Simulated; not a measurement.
# Single-point calculation, with input and output: WSe₂

- system: WSe₂ (P-1, 12 atoms in the cell)
- method: DFT PBE, scalar-relativistic, plane waves, PAW, PAW set soft_1, no spin polarisation

The structure derives from a Materials Project entry.

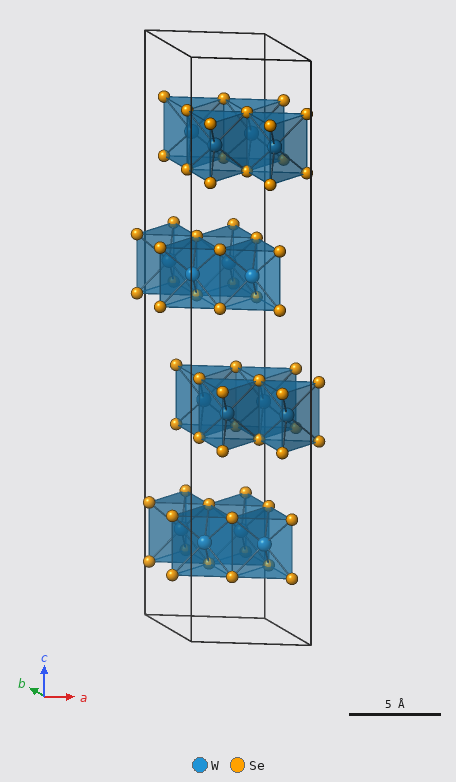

Fig. 1: The structure (polyhedral view of the 2 × 2 repeat of the cell, with the vacuum cut short, seen slightly off an axis; polyhedra are completed across the faces of the cell).

Summary:

| quantity | value |
| --- | --- |
| outcome | converged |
| space group (tolerance 0.01 Å) | P-1 (2) |
| electrons treated | 184 |
| free energy | −85303.1202 eV |
| Fermi energy | 7.141 eV |
| gap on the k-point mesh | 1.53 eV |
| pressure | 0.00 GPa |
| largest force (length of the vector) | 0.003 eV/Å |
| hardware | 4 threads of Intel Xeon (Sapphire Rapids), 32 GiB of memory available, shared host |
| wall time | 23 s (CPU time 90 s) |
| peak memory | 1.9 GiB |

Notes:

The program warns: the exchange-correlation potential is rough where the density is thin. Spin–orbit coupling is left out, which matters for W.

Input:
```yaml
crystal:
  lattice:
    - [3.3204748274, 0.0, 0.0]
    - [-1.6602374137, 2.8756155532, 0.0]
    - [0.0, 0.0, 38.6329385217]
  atoms:
    - { symbol: W, position: [0.7256591014, 0.3333333333, 0.9016861834] }
    - { symbol: W, position: [0.5221264356, 0.3333333333, 0.2952336249] }
    - { symbol: W, position: [0.4778735644, 0.6666666667, 0.7047663751] }
    - { symbol: W, position: [0.2743408986, 0.6666666667, 0.0983138166] }
    - { symbol: Se, position: [0.3922824334, 0.6666666667, 0.9451315259] }
    - { symbol: Se, position: [0.1887756948, 0.6666666667, 0.3386744699] }
    - { symbol: Se, position: [0.8111890243, 0.3333333333, 0.7482128026] }
    - { symbol: Se, position: [0.607630673, 0.3333333333, 0.1417590464] }
    - { symbol: Se, position: [0.392369327, 0.6666666667, 0.8582409536] }
    - { symbol: Se, position: [0.1888109757, 0.6666666667, 0.2517871974] }
    - { symbol: Se, position: [0.8112243052, 0.3333333333, 0.6613255301] }
    - { symbol: Se, position: [0.6077175666, 0.3333333333, 0.0548684741] }
basis:
  ecutwfc: 420
kpoints:
  mp_grid: { grid: [9, 9, 1] }
hamiltonian:
  xc: pbe
  pseudopotentials: { kind: paw, paw: { folder: soft_1 } }
scf:
  occupations: { method: gaussian, width: 0.05 }
output:
  forces: true
  stress: true
  eigenvalues: true
  write_density: true
  write_potential: true
  elf: true
  volumetric_format: npy
```

Run as:
```bash
dft run input.yaml --threads 4 --pin off --max-ram 8192MiB --backend cpu --events-out ev --progress --plain --runs-dir out
```

The program's output:
```
Engine: dft, x86_64-unknown-linux-gnu
Pseudopotentials: kind: paw
Pseudopotential: W, paw, valence charge 14, recommended cutoff 420 eV (normal), [file]
Pseudopotential: Se, paw, valence charge 16, recommended cutoff 420 eV (normal), [file]
Functional definition: PBE
  parameter kappa = 0.804
  parameter beta = 0.06672455060314922
  exchange = pbe_x(kappa = kappa, mu = beta*pi^2/3)
  correlation = pbe_c(beta = beta)
Crystal: 12 atoms, lattice volume = 368.883 Å³
Basis set: ecut = 420 eV, 7317 PW (Γ), exchange–correlation on 48×48×540 points (8 copies of the dense FFT grid, shifted against one another)
Bands: 111, of which v1, the nominal top of the filled ones, is band 92 counted from 1 (91 counted from 0)
Symmetry: 2 space group operations
Space group: P-1 (ITA 2), of the structure as read, at distance tolerance 7.2e-5 Å
k-points: 41 of 81
Non-local potential: W, projectors of the file, l = 0: 3, l = 1: 2, l = 2: 2, l = 3: 1
Non-local potential: Se, projectors of the file, l = 0: 2, l = 1: 2, l = 2: 3, l = 3: 1
PAW form: soft (Blöchl's): semilocal exchange-correlation on the pseudo side does not see the compensation charge
PAW one-centre angular grid: W, 590 points (default); XC on 64 Gauss nodes
PAW one-centre angular grid: Se, 590 points (default); XC on 64 Gauss nodes
Initial density: superposition of atomic densities (neutral atoms: chi_scale 0, normalization atom)
Initial wavefunctions: pseudopotential atomic-orbital guess
Functional: x = pbe(κ = 0.804, μ = 0.2195149727645171), c = pbe(β = 0.06672455060314922)
iter 1 solved again at ethr=2.15e-3 eV; its pass at ethr=3.10e-3 eV (dr2=3.96e0 eV) is discarded
SCF iter   1: F=—  HF=-85304.233587 eV  |F-HF|=—  |Δ(HF+E_count)|=         —  Δρ=2.81e-2  dr2=4.03e0  ethr=2.15e-3  ⟨swp⟩=1.5  Hψ=21919  notcnv=0
preconditioner: auto → Resta (q_TF=auto, 2.430 Å⁻¹)  ε∞=4.5  [insulator: Δε(μ)=1.467 eV  Ē_g=8.817 eV  σ=0.050 eV  W_gap=1.00  n_scr=106 (ndim 8)  ℏωp=16.4 eV  f_vac=0.337  D(μ)=0.00/eV (n_scr^D=0)  ε∞_Penn≈4.5  vacuum switching on, ρ_ref=5.6e-3 e/Å³]
SCF iter   2: F=—  HF=-85303.419499 eV  |F-HF|=—  |Δ(HF+E_count)|=   8.14e-1  Δρ=1.52e-2  dr2=1.21e0  ethr=2.15e-3  ⟨swp⟩=2.6  Hψ=6275  notcnv=0
SCF iter   3: F=—  HF=-85303.145146 eV  |F-HF|=—  |Δ(HF+E_count)|=   2.74e-1  Δρ=4.39e-3  dr2=1.63e-1  ethr=6.56e-4  ⟨swp⟩=3.5  Hψ=7016  notcnv=0  defer=112
SCF iter   4: F=—  HF=-85303.117904 eV  |F-HF|=—  |Δ(HF+E_count)|=   2.72e-2  Δρ=1.60e-3  dr2=2.54e-2  ethr=8.84e-5  ⟨swp⟩=2.8  Hψ=9717  notcnv=0  defer=444
SCF iter   5: F=—  HF=-85303.119461 eV  |F-HF|=—  |Δ(HF+E_count)|=   1.56e-3  Δρ=5.40e-4  dr2=1.89e-3  ethr=1.38e-5  ⟨swp⟩=2.0  Hψ=5156  notcnv=0  defer=446
SCF iter   6: F=—  HF=-85303.120248 eV  |F-HF|=—  |Δ(HF+E_count)|=   7.86e-4  Δρ=2.01e-4  dr2=2.80e-4  ethr=1.03e-6  ⟨swp⟩=2.0  Hψ=7629  notcnv=0  defer=446
SCF iter   7: F=—  HF=-85303.120345 eV  |F-HF|=—  |Δ(HF+E_count)|=   9.78e-5  Δρ=5.63e-5  dr2=1.85e-5  ethr=1.52e-7  ⟨swp⟩=2.0  Hψ=7455  notcnv=0  defer=446
SCF iter   8: F=—  HF=-85303.120214 eV  |F-HF|=—  |Δ(HF+E_count)|=   1.32e-4  Δρ=2.98e-5  dr2=2.86e-5  ethr=1.00e-8  ⟨swp⟩=2.7  Hψ=7726  notcnv=0  defer=446
SCF iter   9: F=—  HF=-85303.120212 eV  |F-HF|=—  |Δ(HF+E_count)|=   1.30e-6  Δρ=1.05e-5  dr2=2.18e-6  ethr=1.00e-8  ⟨swp⟩=2.0  Hψ=5084  notcnv=0  defer=446
SCF iter  10: F=-85303.120213 eV  HF=-85303.120213 eV  |F-HF|=1.59e-8  |Δ(HF+E_count)|=   3.26e-7  Δρ=3.41e-6  dr2=7.43e-8  ethr=5.43e-11  ⟨swp⟩=15.7  Hψ=37760  notcnv=0
SCF 1 converged in 10 iterations: F = -85303.120213 eV  dr2 = 7.43e-8
  greatest PAW one-centre occupation: 1.000 electrons in one spin orbital (limit 2), on the Se atom at site 11 (counted from 0), in its partial waves of l = 2
```

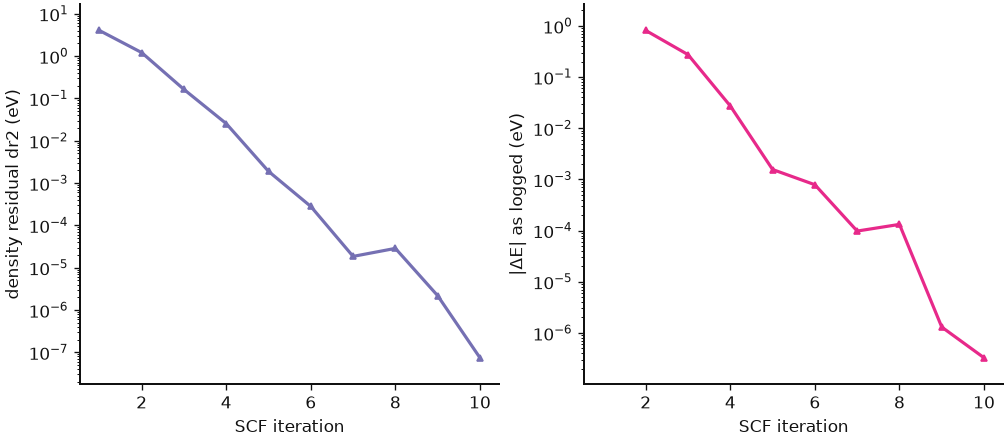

Fig. 2: Convergence of the self-consistent field: density residual dr2 and size of the energy change against the SCF iteration. The residual falls almost steadily, with no more than small rises.

```
WARN: The output density's exchange-correlation potential varies sharply where the density is thin. Do not read a vacuum level from v_tot or v_xc, or from such a field of the output density. On a cell that repeats whose density bears no net charge and no dipole along the vacuum's axis use v_es (v_loc + v_h of the components); under efield.dipole_correction with no amplitude use v_es + v_field, which holds any external_charges[].barrier, or the levels of the report's work_function block, which leave it out; under a non-zero efield.amplitude the vacuum is tilted and has no level; on a cell that repeats and bears such a dipole with no correction it is tilted too, and efield.dipole_correction with no amplitude gives each side of its ramp a level where efield: is served; in a cell that repeats whose density bears a net charge (total_charge, or a fill off its count) it is curved and has none; of a slab under crystal.periodic whose density bears no net charge use v_es, which has a level on each side, short of where the two are joined; of another it falls or rises all the way out and has none; of a slab beside external_charges read slab_vacuum_level instead, which it has where they leave it neutral. The grid or the basis barely resolves most such structure, and the values can differ between equally converged runs; as a rule a tighter scf.convergence.dr2_threshold does not remove it. Where the density itself ripples (under the LDA too) a higher basis.ecutwfc lessens it. The files hold the spikes' plane waves up to the density's cutoff. Files: v_tot_of_output_density and the like, and their columns of v_z.tsv (output.write_potential); v_xc_of_output_density and the like, and their columns of v_comp_z.tsv (output.write_potential_components). Measured: with its Gaussian average of σ = 0.25 Å subtracted twice, the exchange-correlation potential is over 0.1 eV at 386 of the grid points where the equally averaged density (valence and model cores) is under 1e-3 e/Å³, and 0.405 eV at the most among them, at an averaged density of 1.3e-7 e/Å³. See output.write_potential in the manual, Limitations
SCF converged after 10 iterations
Free energy (F): -85303.120213 eV
Harris-Foulkes:  -85303.120213 eV  (|F-HF|=1.59e-8)
Internal energy: -85303.120213 eV  (E = F + TS)
E sigma→0 (E₀):  -85303.120213 eV
Fermi energy:    7.141139 eV
--- Per-component energies (eV) ---
  E_band       = -4519.236912
  E_kinetic    = 2571.368863
  E_local      = -137683.436507  (includes V_loc(G=0)·N_el)
  E_nonlocal   = -2934.903313
  E_hartree    = 68664.089476
  E_xc         = -1751.890006
  E_vxc        = -1649.124832  (∫ρ·V_xc dr)
  E_paw        = -51350.235272  (= ΣΔE_a)
  E_vpaw       = -2151.337636  (= ΣTr[D̂ρ^β])
  E_aug_tail   = -0.002366  (compensation charges beyond the density's cutoff)
  E_ewald      = 37181.888914
  E_smearing   = -0.000000  (= −TS)
  E_closure    = -0.000000  (closes the sum)
  Σ components = -85303.120213   (vs F -85303.120213, Δ=0.00e0)
--- Forces (eV/Å), atoms counted from 1 ---
  atom   1  W     -0.00029566     0.00031416    -0.00017723
  atom   2  W      0.00084885     0.00010788     0.00025372
  atom   3  W     -0.00084885    -0.00010788    -0.00025372
  atom   4  W      0.00029566    -0.00031416     0.00017723
  atom   5  Se    -0.00006545     0.00018068    -0.00348128
  atom   6  Se     0.00035777    -0.00000194    -0.00242696
  atom   7  Se    -0.00033397    -0.00009030    -0.00321045
  atom   8  Se     0.00020892    -0.00009234    -0.00276246
  atom   9  Se    -0.00020892     0.00009234     0.00276246
  atom  10  Se     0.00033397     0.00009030     0.00321045
  atom  11  Se    -0.00035777     0.00000194     0.00242696
  atom  12  Se     0.00006545    -0.00018068     0.00348128
  max |Σ_I F_I| component: 1.30e-18 eV/Å
--- Stress (GPa, compression-positive) ---
        0.000841       0.000145       0.017394
        0.000145       0.001911       0.000039
        0.017394       0.000039      -0.004644
  P = ⅓ Tr σ = -0.0006 GPa (-0.006 kbar)
--- Band table (eV; the first three rows and the last of 41) ---
  k-point 0: bands = ["-67.6698", "-67.6698", "-67.6696", "-67.6696", "-41.1756", "-41.1756", "-41.1756", "-41.1756", "-41.1751", "-41.1751", "-41.1751", "-41.1751", "-41.1750", "-41.1750", "-41.1749", "-41.1749", "-41.1743", "-41.1743", "-41.1743", "-41.1743", "-41.1433", "-41.1433", "-41.1433", "-41.1433", "-41.1426", "-41.1426", "-41.1426", "-41.1426", "-41.1422", "-41.1422", "-41.1422", "-41.1422", "-41.1412", "-41.1412", "-41.1412", "-41.1412", "-41.1303", "-41.1303", "-41.1294", "-41.1294", "-41.1283", "-41.1283", "-41.1272", "-41.1272", "-31.9019", "-31.9019", "-31.9017", "-31.9017", "-31.7949", "-31.7949", "-31.7949", "-31.7949", "-31.7948", "-31.7948", "-31.7948", "-31.7948", "-8.3445", "-8.3377", "-8.3298", "-8.3235", "-7.1224", "-7.1099", "-7.0957", "-7.0843", "0.1353", "0.1934", "0.2641", "0.3236", "3.8907", "4.0211", "4.0212", "4.0213", "4.0218", "4.0218", "4.0222", "4.0222", "4.0223", "4.0745", "4.3149", "4.5371", "5.1234", "5.1237", "5.1241", "5.1250", "5.1255", "5.1263", "5.1265", "5.1268", "5.8711", "6.0045", "6.1453", "6.2457", "9.2503", "9.2505", "9.2521", "9.2548", "9.2551", "9.2570", "9.2578", "9.2582", "9.4092", "9.4104", "9.4119", "9.4171", "9.4188", "9.4236", "9.4247", "9.4257", "10.5902", "10.7093", "10.8568"]
  k-point 1: bands = ["-67.6687", "-67.6687", "-67.6686", "-67.6686", "-41.1755", "-41.1755", "-41.1752", "-41.1752", "-41.1751", "-41.1751", "-41.1749", "-41.1749", "-41.1746", "-41.1746", "-41.1745", "-41.1745", "-41.1743", "-41.1743", "-41.1738", "-41.1738", "-41.1434", "-41.1434", "-41.1434", "-41.1434", "-41.1427", "-41.1427", "-41.1426", "-41.1426", "-41.1425", "-41.1425", "-41.1423", "-41.1423", "-41.1414", "-41.1414", "-41.1412", "-41.1412", "-41.1301", "-41.1301", "-41.1292", "-41.1292", "-41.1280", "-41.1280", "-41.1269", "-41.1269", "-31.8969", "-31.8969", "-31.8967", "-31.8967", "-31.8198", "-31.8198", "-31.8197", "-31.8197", "-31.8007", "-31.8007", "-31.8006", "-31.8006", "-8.1673", "-8.1605", "-8.1527", "-8.1464", "-7.0324", "-7.0205", "-7.0070", "-6.9962", "0.3643", "0.4221", "0.4929", "0.5525", "3.4940", "3.4949", "3.4959", "3.4967", "3.6066", "3.7356", "3.8858", "4.0034", "4.1918", "4.1923", "4.1930", "4.1934", "4.8328", "4.8340", "4.8355", "4.8364", "5.0751", "5.1147", "5.1832", "5.2670", "5.8449", "5.9458", "6.0455", "6.1130", "8.6912", "8.7454", "8.8154", "8.8813", "8.9021", "8.9617", "8.9732", "8.9792", "9.1894", "9.1947", "9.2023", "9.2071", "9.5465", "9.5499", "9.5543", "9.5569", "11.0736", "11.2954", "11.5911"]
  k-point 2: bands = ["-67.6661", "-67.6661", "-67.6660", "-67.6660", "-41.1754", "-41.1754", "-41.1753", "-41.1753", "-41.1748", "-41.1748", "-41.1744", "-41.1744", "-41.1739", "-41.1739", "-41.1735", "-41.1735", "-41.1733", "-41.1733", "-41.1727", "-41.1727", "-41.1436", "-41.1436", "-41.1436", "-41.1436", "-41.1432", "-41.1432", "-41.1430", "-41.1430", "-41.1428", "-41.1428", "-41.1424", "-41.1424", "-41.1421", "-41.1421", "-41.1414", "-41.1414", "-41.1296", "-41.1296", "-41.1287", "-41.1287", "-41.1274", "-41.1274", "-41.1264", "-41.1264", "-31.8841", "-31.8841", "-31.8839", "-31.8839", "-31.8824", "-31.8824", "-31.8822", "-31.8822", "-31.8154", "-31.8154", "-31.8152", "-31.8152", "-7.6793", "-7.6728", "-7.6654", "-7.6594", "-6.7863", "-6.7761", "-6.7647", "-6.7556", "0.9470", "1.0013", "1.0680", "1.1246", "2.3818", "2.3857", "2.3907", "2.3952", "2.9214", "2.9814", "3.0454", "3.0922", "4.2445", "4.2460", "4.2480", "4.2492", "4.6290", "4.6304", "4.6322", "4.6332", "4.6973", "4.7651", "4.8579", "4.9440", "5.5447", "5.5719", "5.5977", "5.6144", "8.1125", "8.2170", "8.3572", "8.4946", "8.7867", "8.7927", "8.8012", "8.8064", "8.8713", "8.9638", "9.0642", "9.1386", "10.0933", "10.1008", "10.1113", "10.1178", "11.7339", "11.9608", "12.3208"]
  k-point 40: bands = ["-67.6617", "-67.6617", "-67.6615", "-67.6615", "-41.1754", "-41.1754", "-41.1748", "-41.1748", "-41.1747", "-41.1747", "-41.1739", "-41.1739", "-41.1722", "-41.1722", "-41.1719", "-41.1719", "-41.1715", "-41.1715", "-41.1710", "-41.1710", "-41.1444", "-41.1444", "-41.1443", "-41.1443", "-41.1437", "-41.1437", "-41.1436", "-41.1436", "-41.1433", "-41.1433", "-41.1427", "-41.1427", "-41.1426", "-41.1426", "-41.1417", "-41.1417", "-41.1287", "-41.1287", "-41.1278", "-41.1278", "-41.1264", "-41.1264", "-41.1253", "-41.1253", "-31.9756", "-31.9756", "-31.9755", "-31.9755", "-31.8623", "-31.8623", "-31.8621", "-31.8621", "-31.8523", "-31.8523", "-31.8521", "-31.8521", "-6.6504", "-6.6452", "-6.6412", "-6.6367", "-6.2818", "-6.2755", "-6.2709", "-6.2657", "0.6422", "0.6516", "0.6616", "0.6703", "1.6426", "1.6492", "1.6618", "1.6687", "2.1237", "2.1674", "2.1969", "2.2373", "3.2076", "3.2297", "3.2479", "3.2661", "4.2888", "4.2910", "4.3056", "4.3076", "4.4111", "4.4355", "4.4804", "4.5027", "5.6616", "5.6637", "5.6786", "5.6799", "8.3317", "8.3972", "8.4791", "8.5483", "8.9040", "8.9082", "8.9187", "8.9299", "9.5041", "9.5965", "9.6989", "9.7801", "10.4671", "10.5211", "10.6228", "10.6923", "11.8374", "11.9619", "12.0331"]
```

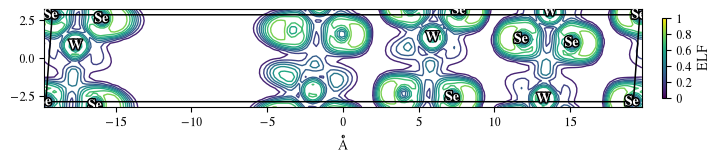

Fig. 3: ELF on the (111) plane of the conventional cell. The section cuts through W and Se sites. W–Se (2.55 Å): the ELF is about 0.55 at the midpoint. The strong features right at W lie inside the PAW spheres (semicore, d or f shells) and say nothing about bonding. The fields are those of the smooth PAW valence density.

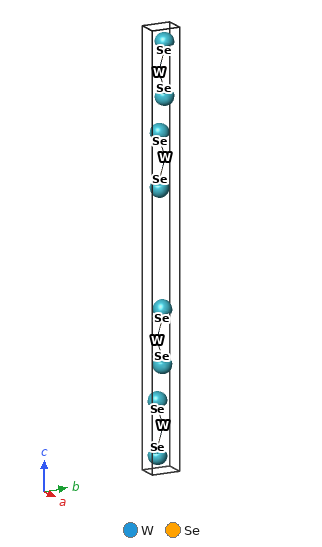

Fig. 4: Isosurface of the electron localisation function at 0.8 (cyan), seen slightly off an axis. Core shells and regions of very low density are left out. Sticks mark near contacts. The outline is the cell set on symmetry axes. Along the contacts the grid gives the following. W–Se (2.55 Å): the ELF is about 0.55 at the midpoint.
